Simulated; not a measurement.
Ru: single-point calculation

- system: Ru (4 atoms in the cell)
- method: DFT, PBEsol, paw_fr, spin-orbit coupling

The structure derives from an entry of the Crystallography Open Database. Figures and captions count atoms from 1; the log counts them from 0 in places.

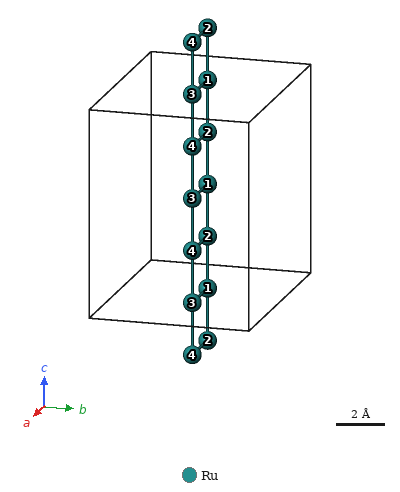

*The input geometry (ball-and-stick view of the 2 repeat of the cell, with the vacuum cut short, seen slightly off an axis; bonded neighbours outside the cell are drawn too; atoms are numbered from 1 in the order of the input).*

Near neighbours in the crystal (not all of them lie inside the picture): Ru has 3 Ru at 2.28 to 2.29 Å.

## Input
```yaml
crystal:
  lattice:
    - [11.5, 0.0, 0.0]
    - [0.0, 9.3, 0.0]
    - [0.0, 0.0, 4.5580504772]
  atoms:
    - { symbol: Ru, position: [0.4005593242, 0.5, 0.0], spin: 1.5, spin_axis: [0, 0, 1] }
    - { symbol: Ru, position: [0.4005593242, 0.5, 0.5], spin: 1.5, spin_axis: [0, 0, 1] }
    - { symbol: Ru, position: [0.5994406758, 0.5, 0.0], spin: 1.5, spin_axis: [0, 0, 1] }
    - { symbol: Ru, position: [0.5994406758, 0.5, 0.5], spin: 1.5, spin_axis: [0, 0, 1] }
basis:
  ecutwfc: 420
kpoints:
  mp_grid: { grid: [1, 1, 11] }
hamiltonian:
  xc: pbesol
  pseudopotentials: { kind: paw_fr }
scf:
  occupations: { method: gaussian, width: 0.05 }
output:
  forces: true
  eigenvalues: true
  stress: true
magnetization:
  noncollinear: true
  spin_orbit: true
```

Hardware: 2 threads of Intel Xeon @ 2.50GHz (Skylake/Cascade Lake), 189 GiB of memory available, shared host.

Launched with:
```bash
dft run input.yaml --threads 2 --pin off --max-ram 5120MiB --backend cpu --events-out ev --progress --plain --runs-dir out
```

## The program's output
```
Warning: output.stress: scf.convergence.dr2_threshold = 1e-7 eV (the SCF's general default) is looser than the 4e-10 eV advised for a printed stress (1e-10 eV for each atom of the cell: 4). What an SCF threshold leaves in a stress goes as its square root, and in the free energy as the threshold itself, and one threshold admits the most on a small cell: of the crystals measured, under no hybrid functional and no lock of the moments, on runs that ended without the residual-converged pass, on stresses that held no estimate of that error, the worst erred by over 100 MPa in a component at 1e-7 eV an atom and by under 5 at 1e-10. Set scf.convergence.dr2_threshold to 4e-10 eV or tighter. The threshold is an SCF's pass mark: one that does not reach it within its budget of iterations ends unconverged, or closes short of it on a stop that the run arms, and scf.convergence.dr2_threshold's page says what that costs each kind of run
Engine: dft, x86_64-unknown-linux-gnu
Pseudopotentials: kind: paw_fr
Pseudopotential: Ru, paw_fr, valence charge 16, recommended cutoff 420 eV (normal), Ru.paw#standard-fr
Functional definition: PBEsol
  exchange = pbesol_x
  correlation = pbesol_c
Crystal: 4 atoms, lattice volume = 487.483 Å³
Basis set: ecut = 420 eV, 9575 PW (Γ), exchange–correlation on 160×128×64 points (8 copies of the dense FFT grid, shifted against one another)
Bands: 78, of which v1, the nominal top of the filled ones, is band 64 counted from 1 (63 counted from 0)
Symmetry: 8 space group operations + 8 with time reversal
Magnetic group: BNS 47.252 (UNI 350), of the structure as read, at distance tolerance 7.9e-5 Å
k-points: 6 of 11
Projection manifold: j_resolved (fully-relativistic pseudo-atomic orbitals)
Non-local potential: Ru, projectors of the file, l = 0: 3, l = 1: 4, l = 2: 4, l = 3: 2
PAW form: soft (Blöchl's): semilocal exchange-correlation on the pseudo side does not see the compensation charge
PAW frozen core: Ru, regenerated for the run's functional, and the local potential with it (the file was generated under x = pbe(κ = 0.804, μ = 0.2195149727645171), c = pbe(β = 0.06672455060314922))
PAW one-centre angular grid: Ru, 590 points (default); XC on 64 Gauss nodes
Initial density: superposition of atomic densities (neutral atoms: chi_scale 0, normalization atom)
Starting moments: Σ|m| = 6 μB on 4 of 4 sites
Initial wavefunctions: pseudopotential atomic-orbital guess
Functional: x = pbesol(κ = 0.804, μ = 0.12345679012345678), c = pbesol(β = 0.046)
SCF iter   1: F=—  HF=-23259.532779 eV  |F-HF|=—  |Δ(HF+E_count)|=         —  Δρ=3.91e-2  dr2=5.90e0  dr2_m=1.71e0  ethr=3.10e-3  |M|=3.18e0 ∫|m|=3.19e0 μB  |m|>n=3.4e-2 m-floor=3.4e-2 τ_xc=0.0e0 mc-row=3.4e-2  β_m=0.30  ⟨swp⟩=10.2  Hψ=2510  notcnv=0
preconditioner: auto → none  [metal: Δε(μ)=0.032 eV  Ē_g=3.953 eV  σ=0.050 eV  W_gap=0.34  n_scr=64 (ndim 8)  ℏωp=9.5 eV  f_vac=0.717  D(μ)=10.34/eV (n_scr^D=64)  sad-step TF]
SCF iter   2: F=—  HF=-23258.862984 eV  |F-HF|=—  |Δ(HF+E_count)|=   6.70e-1  Δρ=3.26e-2  dr2=2.70e0  dr2_m=1.19e0  ethr=3.10e-3  |M|=2.56e0 ∫|m|=2.58e0 μB  |m|>n=0.0e0 m-floor=0.0e0 τ_xc=2.7e-3 mc-row=0.0e0 uncertified=92  β_m=0.30  ⟨swp⟩=2.2  Hψ=753  notcnv=0  defer=35
SCF iter   3: F=—  HF=-23258.394315 eV  |F-HF|=—  |Δ(HF+E_count)|=   4.69e-1  Δρ=2.68e-2  dr2=3.23e-1  dr2_m=8.03e-1  ethr=3.10e-3  |M|=2.30e0 ∫|m|=2.32e0 μB  |m|>n=0.0e0 m-floor=0.0e0 τ_xc=8.9e-3 mc-row=0.0e0 uncertified=916  β_m=0.30  ⟨swp⟩=2.8  Hψ=693  notcnv=0  defer=35
SCF iter   4: F=—  HF=-23258.478207 eV  |F-HF|=—  |Δ(HF+E_count)|=   8.39e-2  Δρ=2.05e-2  dr2=8.15e-2  dr2_m=4.68e-1  ethr=5.05e-4  |M|=2.01e0 ∫|m|=2.04e0 μB  |m|>n=0.0e0 m-floor=0.0e0 τ_xc=7.4e-3 mc-row=0.0e0 uncertified=716  β_m=0.30  ⟨swp⟩=2.7  Hψ=753  notcnv=0  defer=33
SCF iter   5: F=—  HF=-23258.543056 eV  |F-HF|=—  |Δ(HF+E_count)|=   6.48e-2  Δρ=1.74e-2  dr2=3.36e-2  dr2_m=3.39e-1  ethr=1.27e-4  |M|=1.78e0 ∫|m|=1.81e0 μB  |m|>n=1.2e-4 m-floor=1.2e-4 τ_xc=1.1e-2 mc-row=1.2e-4 uncertified=2680  β_m=0.30  ⟨swp⟩=2.0  Hψ=665  notcnv=0  defer=33
SCF iter   6: F=—  HF=-23258.592032 eV  |F-HF|=—  |Δ(HF+E_count)|=   4.90e-2  Δρ=1.43e-2  dr2=3.02e-3  dr2_m=2.28e-1  ethr=5.26e-5  |M|=1.52e0 ∫|m|=1.56e0 μB  |m|>n=1.2e-4 m-floor=1.2e-4 τ_xc=8.8e-3 mc-row=1.2e-4 uncertified=2188  β_m=0.30  ⟨swp⟩=2.0  Hψ=665  notcnv=0  defer=33
SCF iter   7: F=—  HF=-23258.628086 eV  |F-HF|=—  |Δ(HF+E_count)|=   3.61e-2  Δρ=1.15e-2  dr2=1.48e-3  dr2_m=1.49e-1  ethr=4.73e-6  |M|=1.36e0 ∫|m|=1.40e0 μB  |m|>n=7.3e-5 m-floor=7.3e-5 τ_xc=7.8e-3 mc-row=7.3e-5 uncertified=2352  β_m=0.30  ⟨swp⟩=2.2  Hψ=638  notcnv=0  defer=33
SCF iter   8: F=—  HF=-23258.652273 eV  |F-HF|=—  |Δ(HF+E_count)|=   2.42e-2  Δρ=9.32e-3  dr2=7.56e-4  dr2_m=9.70e-2  ethr=2.31e-6  |M|=1.25e0 ∫|m|=1.29e0 μB  |m|>n=6.8e-4 m-floor=8.3e-4 τ_xc=8.9e-3 mc-row=8.3e-4 uncertified=3044  β_m=0.30  ⟨swp⟩=2.2  Hψ=726  notcnv=0  defer=32
Mixer restart at iter 8: flushing history
spin-set hold released at iteration 8 (site moments contracting): the magnetisation degrees of freedom join the quasi-Newton model from the next iteration; the mixer history was flushed
SCF iter   9: F=—  HF=-23258.668601 eV  |F-HF|=—  |Δ(HF+E_count)|=   1.63e-2  Δρ=7.78e-3  dr2=1.16e-3  dr2_m=6.76e-2  ethr=1.18e-6  |M|=1.14e0 ∫|m|=1.18e0 μB  |m|>n=7.3e-5 m-floor=7.3e-5 τ_xc=6.9e-3 mc-row=7.3e-5 uncertified=2264  β_m=0.48  ⟨swp⟩=2.2  Hψ=649  notcnv=0  defer=31
SCF iter  10: F=—  HF=-23258.720585 eV  |F-HF|=—  |Δ(HF+E_count)|=   5.20e-2  Δρ=3.79e-3  dr2=9.44e-2  dr2_m=1.62e-2  ethr=1.18e-6  |M|=6.59e-1 ∫|m|=6.89e-1 μB  |m|>n=0.0e0 m-floor=0.0e0 τ_xc=2.1e-3 mc-row=0.0e0 uncertified=36  β_m=0.44  ⟨swp⟩=4.0  Hψ=1093  notcnv=0  defer=31
SCF iter  11: F=—  HF=-23258.715060 eV  |F-HF|=—  |Δ(HF+E_count)|=   5.53e-3  Δρ=2.50e-3  dr2=1.50e-3  dr2_m=7.18e-3  ethr=1.18e-6  |M|=5.37e-1 ∫|m|=5.61e-1 μB  |m|>n=2.4e-5 m-floor=2.4e-5 τ_xc=1.9e-3 mc-row=2.4e-5 uncertified=1288  β_m=0.63  ⟨swp⟩=3.5  Hψ=1069  notcnv=0  defer=31
SCF iter  12: F=—  HF=-23258.719372 eV  |F-HF|=—  |Δ(HF+E_count)|=   4.31e-3  Δρ=1.32e-3  dr2=3.11e-4  dr2_m=2.03e-3  ethr=1.18e-6  |M|=5.26e-1 ∫|m|=5.43e-1 μB  |m|>n=0.0e0 m-floor=0.0e0 τ_xc=9.2e-4 mc-row=0.0e0 uncertified=308  β_m=0.82  ⟨swp⟩=2.5  Hψ=935  notcnv=0  defer=30
SCF iter  13: F=—  HF=-23258.721744 eV  |F-HF|=—  |Δ(HF+E_count)|=   2.37e-3  Δρ=4.29e-4  dr2=2.14e-3  dr2_m=4.21e-5  ethr=4.86e-7  |M|=5.06e-1 ∫|m|=5.17e-1 μB  |m|>n=0.0e0 m-floor=0.0e0 τ_xc=3.8e-4 mc-row=0.0e0  β_m=0.69  ⟨swp⟩=3.0  Hψ=1010  notcnv=0  defer=30
SCF iter  14: F=—  HF=-23258.721306 eV  |F-HF|=—  |Δ(HF+E_count)|=   4.37e-4  Δρ=1.37e-4  dr2=1.10e-4  dr2_m=9.92e-6  ethr=4.86e-7  |M|=4.96e-1 ∫|m|=5.06e-1 μB  |m|>n=0.0e0 m-floor=0.0e0 τ_xc=3.4e-4 mc-row=0.0e0  β_m=0.60  ⟨swp⟩=3.0  Hψ=923  notcnv=0  defer=30
SCF iter  15: F=—  HF=-23258.721278 eV  |F-HF|=—  |Δ(HF+E_count)|=   2.84e-5  Δρ=5.46e-5  dr2=1.63e-6  dr2_m=5.03e-6  ethr=1.72e-7  |M|=4.98e-1 ∫|m|=5.09e-1 μB  |m|>n=0.0e0 m-floor=0.0e0 τ_xc=3.3e-4 mc-row=0.0e0  β_m=0.80  ⟨swp⟩=2.0  Hψ=626  notcnv=0  defer=30
SCF iter  16: F=—  HF=-23258.721123 eV  |F-HF|=—  |Δ(HF+E_count)|=   1.55e-4  Δρ=3.43e-5  dr2=3.12e-6  dr2_m=1.52e-6  ethr=2.54e-9  |M|=4.99e-1 ∫|m|=5.10e-1 μB  |m|>n=0.0e0 m-floor=0.0e0 τ_xc=2.8e-4 mc-row=0.0e0  β_m=0.86  ⟨swp⟩=3.0  Hψ=980  notcnv=0  defer=30
SCF iter  17: F=—  HF=-23258.721126 eV  |F-HF|=—  |Δ(HF+E_count)|=   3.13e-6  Δρ=1.40e-5  dr2=5.54e-7  dr2_m=2.29e-7  ethr=2.54e-9  |M|=4.98e-1 ∫|m|=5.09e-1 μB  |m|>n=0.0e0 m-floor=0.0e0 τ_xc=2.7e-4 mc-row=0.0e0  β_m=0.93  ⟨swp⟩=3.0  Hψ=815  notcnv=0  defer=30
SCF iter  18: F=—  HF=-23258.721127 eV  |F-HF|=—  |Δ(HF+E_count)|=   7.63e-7  Δρ=6.92e-6  dr2=2.19e-7  dr2_m=1.35e-8  ethr=8.66e-10  |M|=4.99e-1 ∫|m|=5.10e-1 μB  |m|>n=0.0e0 m-floor=0.0e0 τ_xc=2.8e-4 mc-row=0.0e0  β_m=0.80  ⟨swp⟩=3.0  Hψ=903  notcnv=0  defer=30
SCF iter  19: F=—  HF=-23258.721127 eV  |F-HF|=—  |Δ(HF+E_count)|=   6.96e-9  Δρ=3.03e-6  dr2=9.72e-8  dr2_m=1.26e-8  ethr=1.56e-10  |M|=4.99e-1 ∫|m|=5.10e-1 μB  |m|>n=0.0e0 m-floor=0.0e0 τ_xc=2.8e-4 mc-row=0.0e0  β_m=0.77  ⟨swp⟩=11.7  Hψ=2061  notcnv=0
SCF iter  20: F=—  HF=-23258.721127 eV  |F-HF|=—  |Δ(HF+E_count)|=   2.36e-8  Δρ=1.73e-6  dr2=1.68e-8  dr2_m=4.04e-9  ethr=1.52e-10  |M|=4.99e-1 ∫|m|=5.11e-1 μB  |m|>n=0.0e0 m-floor=0.0e0 τ_xc=2.8e-4 mc-row=0.0e0  β_m=0.88  ⟨swp⟩=4.0  Hψ=1438  notcnv=0
SCF iter  21: F=—  HF=-23258.721127 eV  |F-HF|=—  |Δ(HF+E_count)|=   1.45e-8  Δρ=8.07e-7  dr2=8.94e-9  dr2_m=7.98e-10  ethr=2.62e-11  |M|=5.00e-1 ∫|m|=5.11e-1 μB  |m|>n=0.0e0 m-floor=0.0e0 τ_xc=2.8e-4 mc-row=0.0e0  β_m=0.84  ⟨swp⟩=4.0  Hψ=1329  notcnv=0
SCF iter  22: F=-23258.721127 eV  HF=-23258.721127 eV  |F-HF|=3.64e-11  |Δ(HF+E_count)|=   2.08e-9  Δρ=1.93e-7  dr2=1.68e-10  dr2_m=4.25e-11  ethr=1.40e-11  |M|=5.00e-1 ∫|m|=5.11e-1 μB  |m|>n=0.0e0 m-floor=0.0e0 τ_xc=2.8e-4 mc-row=0.0e0  ⟨swp⟩=3.7  Hψ=1064  notcnv=0
SCF 1 converged in 22 iterations: F = -23258.721127 eV  dr2 = 1.68e-10
  greatest PAW one-centre occupation: 1.000 electrons in one spin orbital (limit 2), on the Ru atom at site 3 (counted from 0), in its partial waves of l = 0
```

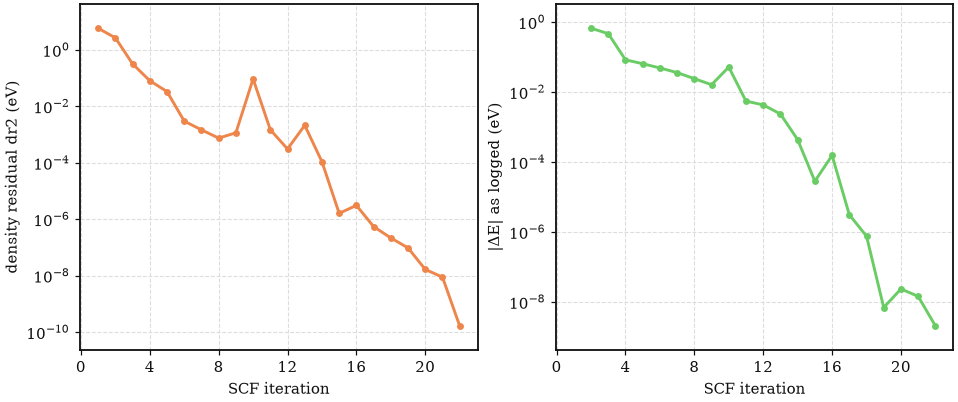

*Convergence of the self-consistent field: density residual dr2 and size of the energy change against the SCF iteration.*

The residual falls unevenly and jumps up by a factor of two or more 2 times on the way down.

```
SCF converged after 22 iterations
Magnetization: |M| = 0.4996 μB,  M = (-0.0000, +0.0000, +0.4996) μB
Absolute magnetization: 0.5109 μB (∫|m|, with the PAW one-centre terms)
  site 0: m = (-0.0000, +0.0000, +0.0612) μB, |m| = 0.0612 μB  (R = 0.94 Å)
  site 1: m = (-0.0000, +0.0000, +0.0612) μB, |m| = 0.0612 μB  (R = 0.94 Å)
  site 2: m = (-0.0000, -0.0000, +0.0612) μB, |m| = 0.0612 μB  (R = 0.94 Å)
  site 3: m = (+0.0000, -0.0000, +0.0612) μB, |m| = 0.0612 μB  (R = 0.94 Å)
Free energy (F): -23258.721127 eV
Harris-Foulkes:  -23258.721127 eV  (|F-HF|=3.64e-11)
Internal energy: -23258.709710 eV  (E = F + TS)
E sigma→0 (E₀):  -23258.715419 eV
Entropy (-TS):   -0.011417 eV (-2.854 meV/atom)
Fermi energy:    -1.628926 eV
--- Per-component energies (eV) ---
  E_band       = -1795.478722
  E_kinetic    = 2059.587394
  E_local      = -26133.604799  (includes V_loc(G=0)·N_el)
  E_nonlocal   = 1395.188753
  E_hartree    = 11361.549558
  E_xc         = -745.445765
  E_vxc        = -937.902215  (∫ρ·V_xc dr)
  E_paw        = -13610.340004  (= ΣΔE_a)
  E_vpaw       = -901.847635  (= ΣTr[D̂ρ^β])
  E_aug_tail   = -0.000800  (compensation charges beyond the density's cutoff)
  E_ewald      = 2413.337043
  E_core_change = 1.018909  (= ΣΔE_core)
  E_smearing   = -0.011417  (= −TS)
  E_closure    = -0.000000  (closes the sum)
  Σ components = -23258.721127   (vs F -23258.721127, Δ=0.00e0)
--- Forces (eV/Å), atoms counted from 1 ---
  atom   1  Ru    -0.14962475    -0.00000000     0.00000000
  atom   2  Ru    -0.14962475    -0.00000000     0.00000000
  atom   3  Ru     0.14962475    -0.00000000    -0.00000000
  atom   4  Ru     0.14962475    -0.00000000     0.00000000
  max |Σ_I F_I| component: 1.18e-23 eV/Å
--- Stress (GPa, compression-positive) ---
        0.230804       0.000000       0.000000
        0.000000      -0.012862       0.000000
        0.000000       0.000000      -0.142305
  P = ⅓ Tr σ = 0.0252 GPa (0.252 kbar)
--- Band table (eV; the first three rows and the last of 6) ---
  k-point 0: bands = ["-74.5920", "-74.5419", "-74.4115", "-74.3612", "-74.2164", "-74.1658", "-74.0423", "-73.9915", "-47.2102", "-47.2050", "-47.0942", "-47.0896", "-46.7406", "-46.7046", "-46.3653", "-46.3343", "-44.1891", "-44.1809", "-43.9122", "-43.8956", "-43.6613", "-43.6103", "-43.2168", "-43.1634", "-43.1489", "-43.0956", "-42.8225", "-42.7652", "-42.5541", "-42.5357", "-42.5311", "-42.5177", "-7.6695", "-7.6340", "-7.6276", "-7.5838", "-6.9187", "-6.8782", "-6.0868", "-6.0544", "-5.7721", "-5.7056", "-5.2795", "-5.2439", "-5.2274", "-5.1595", "-4.4141", "-4.3774", "-4.1890", "-4.1663", "-3.9319", "-3.8746", "-3.6046", "-3.5294", "-2.6486", "-2.5870", "-2.3761", "-2.2811", "-1.5779", "-1.4027", "-1.3249", "-1.2489", "-1.2026", "-1.1303", "-1.1183", "-1.0725", "-1.0450", "-0.9573", "-0.0757", "-0.0359", "0.0395", "0.0925", "0.2488", "0.2885", "0.5970", "0.7328", "0.7956", "0.8539"]
  k-point 1: bands = ["-74.5846", "-74.5345", "-74.4042", "-74.3539", "-74.2243", "-74.1736", "-74.0500", "-73.9992", "-47.1935", "-47.1875", "-47.0710", "-47.0671", "-46.7442", "-46.7086", "-46.3727", "-46.3422", "-44.1713", "-44.1636", "-43.8967", "-43.8809", "-43.6580", "-43.6074", "-43.2211", "-43.1679", "-43.1451", "-43.0923", "-42.8282", "-42.7709", "-42.5915", "-42.5723", "-42.5692", "-42.5553", "-7.5520", "-7.5214", "-7.5083", "-7.4856", "-6.7663", "-6.7256", "-6.0162", "-5.9837", "-5.7438", "-5.6781", "-5.2072", "-5.2018", "-5.1715", "-5.1340", "-4.3729", "-4.3659", "-4.1772", "-4.1702", "-3.8948", "-3.8378", "-3.6390", "-3.5637", "-2.6181", "-2.5567", "-2.3613", "-2.2668", "-1.5926", "-1.5008", "-1.4103", "-1.3950", "-1.3695", "-1.3351", "-1.2407", "-1.1686", "-1.0734", "-0.9855", "-0.6390", "-0.5939", "0.0368", "0.0768", "0.5202", "0.5694", "0.7372", "0.7973", "0.8590", "0.9867"]
  k-point 2: bands = ["-74.5630", "-74.5129", "-74.3830", "-74.3326", "-74.2471", "-74.1965", "-74.0724", "-74.0217", "-47.1467", "-47.1384", "-47.0049", "-47.0032", "-46.7558", "-46.7215", "-46.3956", "-46.3667", "-44.1176", "-44.1114", "-43.8491", "-43.8355", "-43.6495", "-43.6004", "-43.2326", "-43.1803", "-43.1356", "-43.0853", "-42.8447", "-42.7875", "-42.6970", "-42.6784", "-42.6722", "-42.6604", "-7.3277", "-7.2847", "-7.0901", "-7.0536", "-6.3180", "-6.2764", "-5.8077", "-5.7752", "-5.6600", "-5.5971", "-5.1268", "-5.0592", "-4.9928", "-4.9568", "-4.4175", "-4.3658", "-4.0932", "-4.0276", "-3.7892", "-3.7357", "-3.7332", "-3.6608", "-2.5293", "-2.4694", "-2.3290", "-2.2380", "-2.1709", "-2.1028", "-1.6544", "-1.6140", "-1.5806", "-1.4615", "-1.3536", "-1.3182", "-1.2821", "-1.2624", "-1.1503", "-1.0620", "-0.4791", "-0.4390", "0.5516", "0.6216", "0.7711", "0.8733", "1.0462", "1.0951"]
  k-point 5: bands = ["-74.4338", "-74.3835", "-74.3804", "-74.3300", "-74.2559", "-74.2054", "-74.2034", "-74.1528", "-46.9255", "-46.9046", "-46.8612", "-46.8358", "-46.6819", "-46.6701", "-46.5799", "-46.5627", "-43.7828", "-43.7736", "-43.6864", "-43.6634", "-43.4927", "-43.4917", "-43.3193", "-43.3187", "-43.2368", "-43.2012", "-43.1594", "-43.1426", "-42.9560", "-42.9338", "-42.9050", "-42.8785", "-5.9273", "-5.8925", "-5.5090", "-5.4699", "-5.0583", "-5.0089", "-4.9182", "-4.8501", "-4.7043", "-4.6960", "-4.6523", "-4.6444", "-4.0189", "-3.9585", "-3.8195", "-3.7649", "-3.6048", "-3.5915", "-3.5597", "-3.5542", "-3.5112", "-3.4722", "-3.0771", "-3.0735", "-2.9983", "-2.9824", "-2.9656", "-2.9218", "-2.6918", "-2.6230", "-2.3941", "-2.3665", "-2.3003", "-2.2994", "-1.9612", "-1.8996", "-1.8964", "-1.8352", "-1.6336", "-1.5531", "-1.5351", "-1.4810", "-1.4480", "-1.4218", "0.7606", "0.8874"]
```

## Summary

```csv
quantity,value
outcome,converged
electrons treated,64
free energy,−23258.7211 eV
Fermi energy,−1.629 eV
gap on the k-point mesh,none (metallic)
net moment of the cell,0.50 μB
integrated absolute moment,0.51 μB
largest force (length of the vector),0.150 eV/Å
wall time,2.6 min (CPU time 4.8 min)
peak memory,1.7 GiB
```

Settings chosen away from the usual ones: hamiltonian.pseudopotentials set to {"kind": "paw_fr"}; magnetization set to {"noncollinear": true, "spin_orbit": true} (from {"spin_polarized": true}); kpoints.mp_grid.grid set to [1, 1, 11] (from [1, 1, 14]). These settings are looser than, or depart from, a standard set-up, so the numbers are not reference values for this system. Warnings of the run: the SCF threshold is looser than advised for the printed stress.
